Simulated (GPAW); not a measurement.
**GdIn: exchange couplings by hand from total energies**

Can a spin model with two couplings foretell the energy of a further order of GdIn?

Calculated with GPAW 26.7.0; PBE with U = 6 eV on Gd f; plane waves with GPAW's PAW setups, scalar-relativistic.

## (1) The starting structure

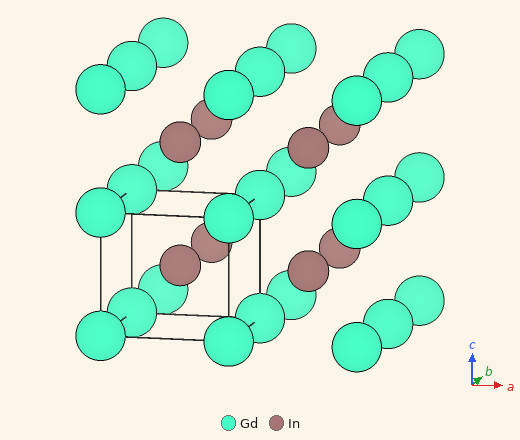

The starting structure, seen slightly off an axis (gadolinium teal, indium brown). 2×2×2 cells are drawn. Some periodic images of atoms are drawn too.

As a file:

```cif
data_structure
_symmetry_space_group_name_H-M 'P4/mmm'
_symmetry_Int_Tables_number 123
_cell_length_a 3.8300
_cell_length_b 3.8300
_cell_length_c 3.6400
_cell_angle_alpha 90.000
_cell_angle_beta 90.000
_cell_angle_gamma 90.000
_cell_volume 53.39
loop_
_atom_site_label
_atom_site_type_symbol
_atom_site_symmetry_multiplicity
_atom_site_Wyckoff_symbol
_atom_site_fract_x
_atom_site_fract_y
_atom_site_fract_z
_atom_site_occupancy
Gd1 Gd 1 a 0.00000 0.00000 0.00000 1
In1 In 1 d 0.50000 0.50000 0.50000 1
```

## (2) The parallel order

All energies count from this run. A Hubbard U of customary size acts on the open shell; it was not fitted to this crystal.

order1.py

```python
import json
import numpy as np
from ase import Atoms
from ase.parallel import paropen, parprint
from gpaw import GPAW

atoms = Atoms(['Gd', 'In'],
    cell=[[3.83, 0.0, 0.0],
         [0.0, 3.83, 0.0],
         [0.0, 0.0, 3.64]],
    scaled_positions=[[0.0, 0.0, 0.0],
         [0.5, 0.5, 0.5]],
    pbc=True,
    magmoms=[7.0, 0.0])
atoms.calc = GPAW(mode={'name': 'pw', 'ecut': 700},
    xc='PBE',
    kpts={'size': (8, 8, 8), 'gamma': True},
    occupations={'name': 'fermi-dirac', 'width': 0.05},
    convergence={'density': 1e-05, 'energy': 1e-05},
    maxiter=200,
    setups={'Gd': ':f,6.0'},
    symmetry={'tolerance': 1e-4},
    txt='order1.txt')
e = atoms.get_potential_energy(force_consistent=True)
res = {'free_energy': e, 'energy_sigma0': atoms.get_potential_energy(), 'fermi_energy': atoms.calc.get_fermi_level()}
res['moments'] = atoms.get_magnetic_moments().tolist()
res['total'] = atoms.get_magnetic_moment()
parprint('site moments (muB):', np.round(res['moments'], 3))
parprint(f"total moment: {res['total']:.3f} muB")
parprint(f'free energy: {e:.6f} eV')
atoms.calc.write('order1.gpw')
with paropen('results.json', 'w') as f:
    json.dump(res, f)
```

Launch:

```sh
> OMP_NUM_THREADS=1 mpirun -n 4 gpaw python order1.py > order1.log
```

Log:

```text
site moments (muB): [ 7.038 -0.027]
total moment: 7.317 muB
free energy: -17.409119 eV

--- order1.txt ---
Input parameters:
  mode=PW(ecut=700),
  convergence={'density': 1e-05, 'energy': 1e-05},
  kpts=MonkhorstPack(size=(8, 8, 8), gamma=True),
  maxiter=200,
  occupations=Occupations(name='fermi-dirac', width=0.05),
  setups={'Gd': ':f,6.0'},
  symmetry=Symmetry(tolerance=0.0001),
  xc=XC(name='PBE')

[...]
|         10 |         1.071 |     1.000 |         9.134 |     0.730 |
[...]
|         20 |        12.004 |     0.000 |        13.279 |     0.000 |
|         21 |        12.319 |     0.000 |        13.340 |     0.000 |
|         22 |        12.667 |     0.000 |        13.721 |     0.000 |
|        ... |               |           |               |           |
|         26 |        19.587 |     0.000 |        19.916 |     0.000 |

No gap
No difference between direct/indirect transitions

[key lines of the parts left out:]
Free energy:     -17.409119
Converged in 15 steps
dipole moment: (-21.407644, -21.407644, -20.345646)  # |e|*Ang
Fermi level: 9.183
```

It took 60 s on 4 MPI ranks of Arm Neoverse V1, shared host; peak memory 1.1 GiB; 4 min of CPU time.

Spin moment in the augmentation sphere by atom:

```csv
atom,spin moment in the augmentation sphere (μB)
Gd1,7.04
In2,-0.03
```

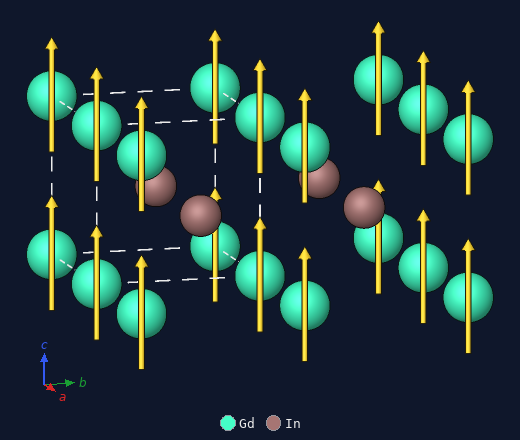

Spin moment in the augmentation sphere as arrows, the longest 7.04 μB. Up and down stand for the sign. Arrows give size and sign along the axis of quantisation, drawn up and down the page. 2×2×1 cells are drawn. Some periodic images of atoms are drawn too.

This step gave:

```yaml
magnetization: 7.317 μB
final_state: ferromagnetic
```

After 15 cycles the largest moment stands at 7.04 μB.

## (3) The orders used for the fit

The other orders were run with the same settings, on meshes that hold the same points. Free energies (smearing 0.05 eV, its entropy term included) are divided by the number of Gd atoms; q is in fractions of the reciprocal vectors of the first run's cell.

```csv
order,atoms,mesh,free energy (eV),eV per Gd,largest moment (μB)
F +,2,8×8×8,-17.4091,-17.4091,7.04
"AF q=(1/2,1/2,1/2) +-",4,4×8×8,-34.7972,-17.3986,7.01
"AF q=(0,0,1/2) +-",4,8×8×4,-34.8590,-17.4295,7.07
```

## (4) Counting neighbours

With E = −Σ J e_i·e_j over ordered pairs of unit vectors, turning a neighbour from parallel to opposed costs 2J a Gd atom. So an order lies 2 Σ n J over the parallel one, n being the opposed neighbours in each shell.

```csv
shell,distance (Å),neighbours,"opposed in AF q=(1/2,1/2,0) +-","opposed in AF q=(1/2,1/2,1/2) +-","opposed in AF q=(0,1/2,0) +-","opposed in AF q=(0,0,1/2) +-"
J1,3.64,2,0,2,0,2
J2,3.83,4,4,4,2,0
J3,5.28,8,8,0,4,8
```

Only J1 and J2 are kept.

## (5) Solving

```
2 × 2 × J1 + 2 × 4 × J2 = +10.51 meV    (AF q=(1/2,1/2,1/2) +-)
2 × 2 × J1 = -20.40 meV    (AF q=(0,0,1/2) +-)
J1 = -5.10 meV
J2 = +3.86 meV
```

## (6) The test

The couplings now give the orders that were left out:

```
2 × 4 × (+3.86) = +30.88 meV    (AF q=(1/2,1/2,0) +-)
2 × 2 × (+3.86) = +15.44 meV    (AF q=(0,1/2,0) +-)
```

The runs themselves:

```csv
order,atoms,mesh,free energy (eV),eV per Gd,largest moment (μB),over the parallel order (meV),foretold (meV)
"AF q=(1/2,1/2,0) +-",4,4×8×8,-34.8465,-17.4233,7.07,-14.15,+30.88
"AF q=(0,1/2,0) +-",4,8×4×8,-34.8833,-17.4416,7.08,-32.52,+15.44
```

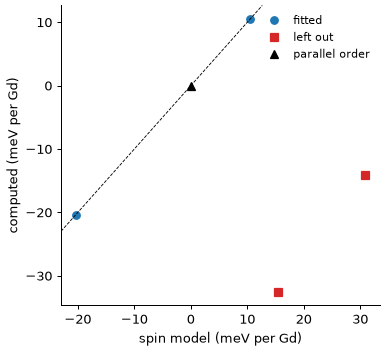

Computed energies of the orders against the model; the dashed line marks agreement.

## (7) One more shell

The miss asks for the next shell, which takes one more order into the fit.

```
2 × 2 × J1 + 2 × 4 × J2 = +10.51 meV    (AF q=(1/2,1/2,1/2) +-)
2 × 2 × J1 + 2 × 8 × J3 = -20.40 meV    (AF q=(0,0,1/2) +-)
2 × 4 × J2 + 2 × 8 × J3 = -14.15 meV    (AF q=(1/2,1/2,0) +-)
J1 = +0.53 meV
J2 = +1.05 meV
J3 = -1.41 meV
test: 2 × 2 × (+1.05) + 2 × 4 × (-1.41) = -7.1 meV, computed -32.5    (AF q=(0,1/2,0) +-)
```

## (8) Summary of results

| Property | Result |
| --- | --- |
| J1 (Gd–Gd at 3.64 Å) | -5.1 meV |
| J2 (Gd–Gd at 3.83 Å) | 3.86 meV |
| largest miss on the orders left out | 48 meV |
| J1 with 3 shells | 0.53 meV |
| J2 with 3 shells | 1.05 meV |
| J3 with 3 shells | -1.41 meV |

What this shows: The model misses the 2 orders left out by 48 meV at most, 111 % of the span of the orders, so it fails: these couplings alone don't describe the crystal. With the next shell added the couplings are J1 = +0.53, J2 = +1.05 and J3 = -1.41 meV, and the miss on what is still left out is 25 meV (before: 48 meV), still too large. The first dropped shell that the test feels is J3 at 5.28 Å. The site moments spread by 1.0 % over the orders. In a metal couplings reach far, and the mesh was not tested. The couplings are effective ones: further shells with opposed neighbours are folded into them or show in the miss. No mean-field temperature is given: it needs a model that holds, an unfrustrated order and couplings in all three dimensions. 1 further start of the session is not used here: unfinished, off the typed pattern, on another mesh, or unable to test the next shell. The f shell is half filled, so the spin-only picture is fair.

[Logs and program files are shortened in this print: banners, set-up blocks, solver, clock and traceback lines can be left out without a mark of their own.]

[Logs are printed without paths, hosts, clocks, repeated set-up lines and the standing remarks that a program may print on its own settings, such as how far it seeks lower states.]

[Hosts, paths, dates, database ids (printed as entryN), source tags and the programs' standing remarks are cut or masked in the printed files.]

[Where a cell is said to come from a database of computed structures, the database is the Materials Project.]
